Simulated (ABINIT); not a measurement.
# Bi: a phonon dispersion with imaginary modes

Bi, cubic, space group Im3̄m (No. 229), a = 3.892 Å. Frequencies computed with LDA in ABINIT by linear response on a 4 × 4 × 4 mesh of wavevectors (a plane-wave cutoff of 490 eV and 12 × 12 × 12 k-points), at the computed lattice constants.

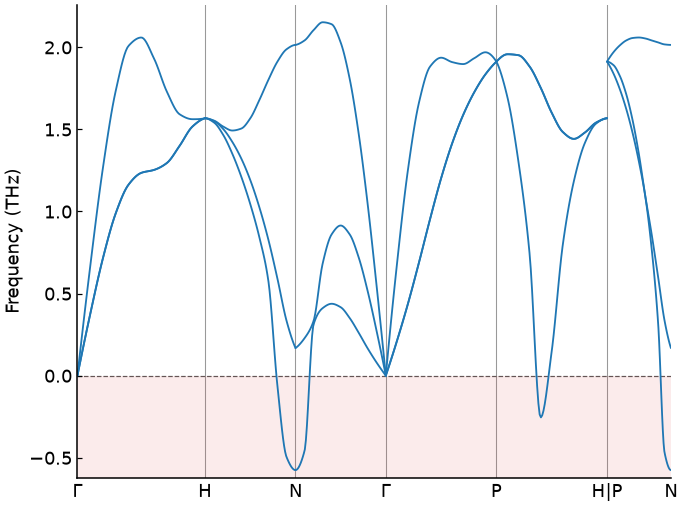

What lies below zero in the plot are imaginary frequencies. One branch dips below zero; the softest mode has 0.58i THz, at N. A static lattice of this kind isn't a minimum of the energy with LDA: displacing the atoms along the softest mode lowers it. So small an imaginary frequency can change sign with the volume or the settings. Whether the structure survives at higher temperature isn't settled by this: that takes anharmonic calculations.

Bi normally takes another structure (R3̄m).

The underlying crystal structure is not the ambient form of Bi, or its cell was measured under non-ambient conditions.

Measured cost of this study's runs, whether or not they are used above (ABINIT, LDA, Bi, 1 atom, k-mesh 12×12×12, cutoff 18 Ha), on shared hosts:

| run | q-mesh | hardware | wall time |
| --- | --- | --- | --- |
| single point | – | 4 MPI ranks of Arm Neoverse V1 | 15 s |
| phonons by linear response | 4×4×4 | 4 MPI ranks of Arm Neoverse V1 | 46 min |
| phonon dispersion | 4×4×4 | 1 thread of Arm Neoverse V1 | 0.52 s |

Each time is that of one step. Some steps read the files of earlier runs, which need not all be listed here.
